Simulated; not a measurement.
**Debugging a many-body input for ReS2 (P-1)**

What is wrong with this input for ReS2 (P-1)?

Method: G0W0 on LDA, plane waves, PAW.

### Step 1. The starting structure

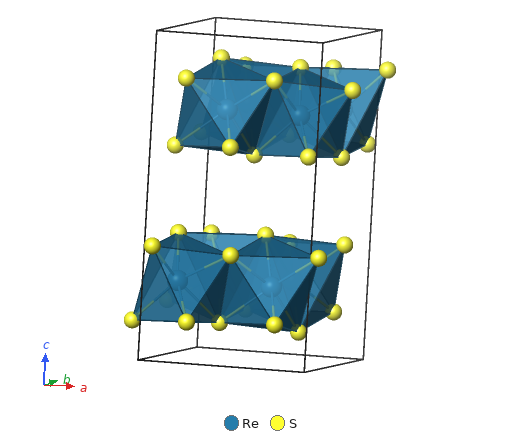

The cell as given, slightly off an axis (rhenium blue, sulfur yellow). Some periodic images of atoms are drawn too.

The structure was relaxed with LDA. The runs that relaxed it are not among those shown. Spin-orbit coupling is left out unless a step names it. The default PAW set here is soft_2. Its files were made with PBE.

### Step 2. First try

The input, input.yaml:

```yaml
crystal:
  lattice:
    - [6.2989537799, -0.00646894, -0.0061714448]
    - [3.087508251, 5.6095758075, 0.0084334608]
    - [0.112720449, 3.3474939886, 12.0062539056]
  atoms:
    - { symbol: Re, position: [0.1875100997, 0.0651749851, 0.2459762644] }
    - { symbol: Re, position: [0.3124637612, 0.434739391, 0.2540115758] }
    - { symbol: Re, position: [0.761731171, 0.0364124181, 0.2487564653] }
    - { symbol: Re, position: [0.6875362388, 0.565260609, 0.7459884242] }
    - { symbol: Re, position: [0.8124899003, 0.9348250149, 0.7540237356] }
    - { symbol: Re, position: [0.2617566349, 0.5364951982, 0.7487693656] }
    - { symbol: Re, position: [0.7382433651, 0.4635048018, 0.2512306344] }
    - { symbol: Re, position: [0.238268829, 0.9635875819, 0.7512435347] }
    - { symbol: S, position: [0.9062849715, 0.7128833878, 0.1521538372] }
    - { symbol: S, position: [0.6014588571, 0.7791565756, 0.8796751717] }
    - { symbol: S, position: [0.3640402707, 0.7527491867, 0.1385837188] }
    - { symbol: S, position: [0.1446811686, 0.7217048739, 0.8943923913] }
    - { symbol: S, position: [0.3553470861, 0.7783724024, 0.6056207948] }
    - { symbol: S, position: [0.135933882, 0.7471647778, 0.3614074152] }
    - { symbol: S, position: [0.6359597293, 0.2472508133, 0.8614162812] }
    - { symbol: S, position: [0.864066118, 0.2528352222, 0.6385925848] }
    - { symbol: S, position: [0.101423838, 0.2790806017, 0.3796591661] }
    - { symbol: S, position: [0.5936918728, 0.787028944, 0.3478334048] }
    - { symbol: S, position: [0.0937150285, 0.2871166122, 0.8478461628] }
    - { symbol: S, position: [0.4063081272, 0.212971056, 0.6521665952] }
    - { symbol: S, position: [0.8553188314, 0.2782951261, 0.1056076087] }
    - { symbol: S, position: [0.6446529139, 0.2216275976, 0.3943792052] }
    - { symbol: S, position: [0.3985411429, 0.2208434244, 0.1203248283] }
    - { symbol: S, position: [0.898576162, 0.7209193983, 0.6203408339] }
kpoints:
  mp_grid: { grid: [1, 1, 1] }
hamiltonian:
  xc: lda
scf:
  occupations: { method: fixed }
gw:
  n_empty_bands: 689
  ecut_chi: 80
  qp_bands: [v4, c4]
  qp_kpoints: band_edges
  screening: { model: contour_deformation }
```

Command:

```console
> dft run input.yaml --threads 3 --pin off --max-ram 92160MiB --backend cuda --events-out ev --progress --plain --runs-dir out --devices 1 --max-vram 13GiB
```

Numbers of over 12 decimals in the logs are rounded to 6 here.

The program printed:

```text
GPUs: using 1 of 1 available (devices: 1).
Engine: dft, x86_64-unknown-linux-gnu
Pseudopotentials: kind: paw
Pseudopotential: Re, paw, valence charge 15, recommended cutoff 420 eV (normal), Re.paw
Pseudopotential: S, paw, valence charge 6, recommended cutoff 420 eV (normal), S.paw
Functional definition: SPW92
  exchange = slater_x
  correlation = pw_c
device memory: the entry about to start is reckoned to put 2.5 GiB on a device that reports 52.8 GiB free (of which the cap on the GPU budget leaves the run 13.0 GiB)
GPU FFT provider: cuFFT
GPU libraries: cuBLAS 13.8.2, cuFFT 12.4.0, cuSOLVER 12.3.4
Crystal: 24 atoms, lattice volume = 424.237 Å³
Basis set: ecut = 420 eV, 8317 PW (Γ)
Bands: 132, of which v1, the nominal top of the filled ones, is band 108 counted from 1 (107 counted from 0)
Symmetry: 2 space group operations
Space group: P-1 (ITA 2), of the structure as read, at distance tolerance 7.5e-5 Å
k-points: 1
Non-local potential: Re, projectors of the file, l = 0: 3, l = 1: 2, l = 2: 2, l = 3: 1
Non-local potential: S, projectors of the file, l = 0: 2, l = 1: 2, l = 2: 2
PAW form: soft (Blöchl's): semilocal exchange-correlation on the pseudo side does not see the compensation charge
PAW frozen core: Re, regenerated for the run's functional, and the local potential with it (the file was generated under x = pbe(κ = 0.804, μ = 0.219515), c = pbe(β = 0.066725))
PAW frozen core: S, regenerated for the run's functional, and the local potential with it (the file was generated under x = pbe(κ = 0.804, μ = 0.219515), c = pbe(β = 0.066725))
PAW one-centre angular grid: Re, 590 points (default); XC on 64 Gauss nodes
PAW one-centre angular grid: S, 110 points (default); XC on 64 Gauss nodes
Initial density: superposition of atomic densities (neutral atoms: chi_scale 0, normalization atom), corrected by the library's trained network
Initial wavefunctions: pseudopotential atomic-orbital guess
GPU buffer pool allocated for 182250 grid points (all kernels)
GPU transforms: local potential and band sums: pruned to the plane-wave sphere, on 45×45×81
Functional: x = slater, c = lda
SCF iter   1: F=—  HF=-98781.390087 eV  |F-HF|=—  |Δ(HF+E_count)|=         —  Δρ=2.13e-2  dr2=2.22e0  ethr=1.77e-3  ⟨swp⟩=5.0  Hψ=436  notcnv=0  defer=22
preconditioner: auto → Resta (q_TF=auto, 2.438 Å⁻¹)  ε∞=8.2  [insulator: Δε(μ)=1.224 eV  Ē_g=8.261 eV  n_scr=108 (ndim 8)  ℏωp=22.2 eV  f_vac=0.026  ε∞_Penn≈8.2]
SCF iter   2: F=—  HF=-98781.008456 eV  |F-HF|=—  |Δ(HF+E_count)|=   3.82e-1  Δρ=1.02e-2  dr2=2.94e-1  ethr=1.03e-3  ⟨swp⟩=2.0  Hψ=183  notcnv=0  defer=22
SCF iter   3: F=—  HF=-98780.950241 eV  |F-HF|=—  |Δ(HF+E_count)|=   5.82e-2  Δρ=4.95e-3  dr2=6.41e-2  ethr=1.36e-4  ⟨swp⟩=2.0  Hψ=179  notcnv=0  defer=22
SCF iter   4: F=—  HF=-98780.936186 eV  |F-HF|=—  |Δ(HF+E_count)|=   1.41e-2  Δρ=8.82e-4  dr2=5.29e-3  ethr=2.97e-5  ⟨swp⟩=2.0  Hψ=171  notcnv=0  defer=22
SCF iter   5: F=—  HF=-98780.935926 eV  |F-HF|=—  |Δ(HF+E_count)|=   2.59e-4  Δρ=6.26e-4  dr2=4.19e-3  ethr=2.45e-6  ⟨swp⟩=2.0  Hψ=183  notcnv=0  defer=22
SCF iter   6: F=—  HF=-98780.935515 eV  |F-HF|=—  |Δ(HF+E_count)|=   4.12e-4  Δρ=2.35e-4  dr2=5.23e-4  ethr=1.94e-6  ⟨swp⟩=2.0  Hψ=166  notcnv=0  defer=19
SCF iter   7: F=—  HF=-98780.935460 eV  |F-HF|=—  |Δ(HF+E_count)|=   5.43e-5  Δρ=6.40e-5  dr2=3.88e-5  ethr=2.42e-7  ⟨swp⟩=2.0  Hψ=171  notcnv=0  defer=19
SCF iter   8: F=—  HF=-98780.935460 eV  |F-HF|=—  |Δ(HF+E_count)|=   6.67e-7  Δρ=1.44e-5  dr2=1.88e-6  ethr=1.80e-8  ⟨swp⟩=2.0  Hψ=190  notcnv=0  defer=19
SCF iter   9: F=—  HF=-98780.935460 eV  |F-HF|=—  |Δ(HF+E_count)|=   3.72e-7  Δρ=1.59e-5  dr2=2.71e-6  ethr=8.69e-10  ⟨swp⟩=2.0  Hψ=187  notcnv=0  defer=19
SCF iter  10: F=—  HF=-98780.935460 eV  |F-HF|=—  |Δ(HF+E_count)|=   2.42e-7  Δρ=5.27e-6  dr2=2.77e-7  ethr=8.69e-10  ⟨swp⟩=2.0  Hψ=173  notcnv=0  defer=19
SCF iter  11: F=-98780.935460 eV  HF=-98780.935460 eV  |F-HF|=9.37e-9  |Δ(HF+E_count)|=   2.74e-8  Δρ=1.42e-6  dr2=1.74e-8  ethr=4.63e-11  ⟨swp⟩=9.0  Hψ=435  notcnv=0
SCF 1 converged in 11 iterations: F = -98780.935460 eV  dr2 = 1.74e-8
[...]
device memory: the entry about to start is reckoned to put 2.8 GiB on a device that reports 45.9 GiB free (of which the cap on the GPU budget leaves the run 13.0 GiB)
NSCF: frozen V_eff on 1 k-points
[...]
device memory: the entry about to start is reckoned to put 2.7 GiB on a device that reports 52.8 GiB free (of which the cap on the GPU budget leaves the run 13.0 GiB)
NSCF: frozen V_eff on 1 k-points
G₀W₀ screening: q 1/1
G₀W₀ self-energy: k 1/1
device memory: the entry about to start is reckoned to put 1.5 GiB on a device that reports 44.7 GiB free (of which the cap on the GPU budget leaves the run 13.0 GiB)
NSCF: frozen V_eff on 1 k-points
device memory: the entry about to start is reckoned to put 1.5 GiB on a device that reports 54.0 GiB free (of which the cap on the GPU budget leaves the run 13.0 GiB)
NSCF: frozen V_eff on 1 k-points
device memory: the entry about to start is reckoned to put 1.5 GiB on a device that reports 54.2 GiB free (of which the cap on the GPU budget leaves the run 13.0 GiB)
NSCF: frozen V_eff on 1 k-points
device memory: the entry about to start is reckoned to put 1.5 GiB on a device that reports 54.1 GiB free (of which the cap on the GPU budget leaves the run 13.0 GiB)
NSCF: frozen V_eff on 1 k-points
device memory: the entry about to start is reckoned to put 1.5 GiB on a device that reports 54.0 GiB free (of which the cap on the GPU budget leaves the run 13.0 GiB)
NSCF: frozen V_eff on 1 k-points
device memory: the entry about to start is reckoned to put 1.5 GiB on a device that reports 54.5 GiB free (of which the cap on the GPU budget leaves the run 13.0 GiB)
NSCF: frozen V_eff on 1 k-points
device memory: the entry about to start is reckoned to put 1.5 GiB on a device that reports 54.5 GiB free (of which the cap on the GPU budget leaves the run 13.0 GiB)
NSCF: frozen V_eff on 1 k-points
device memory: the entry about to start is reckoned to put 1.5 GiB on a device that reports 54.5 GiB free (of which the cap on the GPU budget leaves the run 13.0 GiB)
NSCF: frozen V_eff on 1 k-points
SCF converged after 11 iterations
Free energy (F): -98780.935460 eV
Harris-Foulkes:  -98780.935460 eV  (|F-HF|=9.37e-9)
Internal energy: -98780.935460 eV  (E = F + TS)
E sigma→0 (E₀):  -98780.935460 eV
Fermi energy:    11.050699 eV
--- Per-component energies (eV) ---
  E_band       = -1751.468111
  E_kinetic    = 6103.674858
  E_local      = -18283.254702  (includes V_loc(G=0)·N_el)
  E_nonlocal   = 902.551721
  E_hartree    = 7328.717156
  E_xc         = -4760.075327
  E_vxc        = -3858.332428  (∫ρ·V_xc dr)
  E_paw        = -76316.289282  (= ΣΔE_a)
  E_vpaw       = -1273.549177  (= ΣTr[D̂ρ^β])
  E_aug_tail   = -0.000572  (compensation charges beyond the density's cutoff)
  E_ewald      = -13761.263082
  E_core_change = 5.003770  (= ΣΔE_core)
  E_smearing   = -0.000000  (= −TS)
  E_closure    = 0.000000  (closes the sum)
  Σ components = -98780.935460   (vs F -98780.935460, Δ=0.00e0)
--- Band table (eV) ---
  k-point 0: bands = [... 104 lower, 10.6217, 10.7086, 10.7927, 11.0507, 12.1853, 12.3892, 12.8970, 12.9441, ... 20 higher]
--- G₀W₀: contour deformation, 7 samples at zero and on the imaginary axis and 1 off it, 1 q-point, 689 empty bands' worth ---
  eigenvalues of the whole cell's RPA ε∞ on this k-mesh (on a slab, of 1 + 4πα/V) = 6.3263, 21.3554, 27.8590; static W/v taken at q = 0 is -0.006637
  gw.qp_kpoints: band_edges: 1 of 1 stored k-point solved, in 1 pass; an edge of the gap read off the rows below is read off those points alone
    ik  band        ε_KS         Σx   Σc(E_QP)       V_xc       Z   E_QP_lin       E_QP  E_QP is
     0   105     10.6217   -22.1532     2.3105   -20.1310  0.7399    10.9084    10.9099  root
     0   106     10.7086   -22.4562     2.5458   -20.1815  0.7280    10.9778    10.9798  root
     0   107     10.7927   -19.5504     2.4957   -17.1256  0.7452    10.8636    10.8637  root
     0   108     11.0507   -21.9903     2.2400   -20.0229  0.7417    11.3220    11.3233  root
     0   109     12.1853   -14.8669    -4.1089   -19.6886  0.7375    12.9121    12.8982  root
     0   110     12.3892   -14.9936    -4.1746   -19.8681  0.7301    13.1112    13.0891  root
     0   111     12.8970   -15.1889    -4.4279   -20.3936  0.7335    13.6953    13.6739  root
     0   112     12.9441   -14.9425    -4.4343   -20.1399  0.7328    13.7298    13.7071  root
```

It took 13 s on 1 × NVIDIA H100 80GB HBM3 (shared by 6 runs) with 3 threads of AMD EPYC 7R13 (Zen 3), shared host; peak memory 1.4 GiB; 11 s of CPU time.

The column dr2 measures how far the density is from self-consistency, as an energy; F and HF (Harris–Foulkes) agree once it is small.

**Diagnosis.**

The run ended normally, though the input holds a fault or crude settings.

The fault: G0W0 on a mesh far too coarse. So few points can't sample the density or the screening, and the band edges may lie elsewhere in the zone.

It printed a gap of 1.57 eV, which is an artefact of the settings.

### Step 3. A better input

Now the one-shot GW correction: screening in the RPA, then the self-energy of the levels asked for.

input.yaml: that of step 2 with these lines changed.

```diff
@@ -31,3 +31,3 @@
 kpoints:
-  mp_grid: { grid: [1, 1, 1] }
+  mp_grid: { grid: [4, 4, 2] }
 hamiltonian:
@@ -37,4 +37,4 @@
 gw:
-  n_empty_bands: 689
-  ecut_chi: 80
+  n_empty_bands: 588
+  ecut_chi: 72
   qp_bands: [v4, c4]
```

The program printed:

```text
GPUs: using 1 of 1 available (devices: 1).
[...]
GPU FFT provider: cuFFT
GPU libraries: cuBLAS 13.8.2, cuFFT 12.4.0, cuSOLVER 12.3.4
Crystal: 24 atoms, lattice volume = 424.237 Å³
Basis set: ecut = 420 eV, 8317 PW (Γ)
Bands: 132, of which v1, the nominal top of the filled ones, is band 108 counted from 1 (107 counted from 0)
Symmetry: 2 space group operations
[...]
k-points: 20 of 32
[...]
GPU buffer pool allocated for 182250 grid points (all kernels)
[...]
SCF iter   1: F=—  HF=-98789.445633 eV  |F-HF|=—  |Δ(HF+E_count)|=         —  Δρ=9.51e-3  dr2=3.78e-1  ethr=1.77e-3  ⟨swp⟩=5.0  Hψ=8668  notcnv=0  defer=413
[...]
SCF iter   9: F=-98789.398263 eV  HF=-98789.398263 eV  |F-HF|=3.15e-8  |Δ(HF+E_count)|=   1.13e-8  Δρ=2.50e-6  dr2=5.11e-8  ethr=4.63e-11  ⟨swp⟩=9.2  Hψ=9607  notcnv=0
SCF 1 converged in 9 iterations: F = -98789.398263 eV  dr2 = 5.11e-8
[...]
0   105     10.5629   -21.4074     1.6138   -20.1628  0.7557    10.9303    10.9320  root
     0   106     10.6161   -21.3500     1.5350   -20.2138  0.7563    11.0129    11.0150  root
     0   107     10.6847   -19.0787     1.9462   -17.2762  0.7570    10.8281    10.8284  root
     0   108     10.9515   -21.1478     1.4478   -20.0634  0.7578    11.3135    11.3150  root
     0   109     12.1611   -15.8734    -2.9864   -19.6597  0.7604    12.9711    12.9609  root
     0   110     12.3745   -16.0782    -3.0041   -19.8729  0.7573    13.1763    13.1651  root
     0   111     12.8422   -16.1821    -3.3916   -20.4443  0.7553    13.7290    13.7128  root
     0   112     12.8910   -15.8932    -3.4592   -20.2120  0.7550    13.7670    13.7507  root
[...]
19   109     12.4555   -16.3228    -3.2576   -20.4301  0.7583    13.3188    13.3052  root
    19   110     12.4555   -16.3228    -3.2576   -20.4301  0.7583    13.3188    13.3052  root
    19   111     12.6092   -15.7550    -3.5495   -20.1770  0.7610    13.4971    13.4817  root
    19   112     12.6092   -15.7550    -3.5495   -20.1770  0.7610    13.4971    13.4817  root
[key lines of the parts left out:]
SCF converged after 9 iterations
Free energy (F): -98789.398263 eV
Fermi energy:    10.955500 eV
```

Wall time 4.7 min (1 × NVIDIA H100 80GB HBM3 (shared by 6 runs) with 3 threads); peak memory 4.4 GiB; 8.3 min of CPU time.

Numbers from this step:

```
bands summed                                 : 696
RPA ε∞ on this mesh (eigenvalues)            : 6.384, 14.52, 15.47
plane waves in the screening matrix          : 609
q-points in the mesh                         : 32
G0W0 gap on the mesh                         : 1.646 eV
k of the valence top                         : 0, 0, 0
k of the conduction bottom                   : 0, 0, 0
starting gap on the mesh                     : 1.206 eV
Z at the valence top                         : 0.7578
Z at the conduction bottom                   : 0.7604
least direct G0W0 gap on the computed points : 1.646 eV
```

The gap on the mesh goes from 1.21 eV to 1.65 eV, a correction of +0.44 eV. Between the two edge states, bare exchange in place of the xc potential would open the gap by 4.87 eV, and correlation takes back 4.43 eV.

### Step 4. What came out

| Quantity | Value |
| --- | --- |
| first try | converged after 13 s |
| better run | G0W0 gap on the mesh 1.65 eV (4×4×2 mesh, 588 empty bands, screening to 72 eV) |

What this shows: The second run differs in: mesh, empty bands and screening cutoff (eV). Bands and cutoff are finite, so the gap is not at the basis limit. The miss can reach some tenths of an eV and take either sign; the mesh is an error of its own. The runs have no spin polarisation. For a closed low-spin shell that is the natural state; where a d or f shell is open it is a constraint, and the gap is then not the crystal's own. With d states at the gap, one-shot GW leans hard on its start. The many-body steps are scalar-relativistic: spin-orbit coupling is not in them.

[Paths, hosts, dates, memory and timing lines, banners, echoed tables and standing remarks are left out of the program output.]

[Logs are printed without paths, hosts, clocks, repeated set-up lines and the standing remarks that a program may print on its own settings, such as how far it seeks lower states.]

[Runs of the session that timed out or met a known fault of the program may be left out.]

[Cells called generated may have been cut or substituted from an entry of the Crystallography Open Database or the Materials Project.]

[Hosts, paths, dates, database ids (printed as entryN), source tags and the programs' standing remarks are cut or masked in the printed files.]
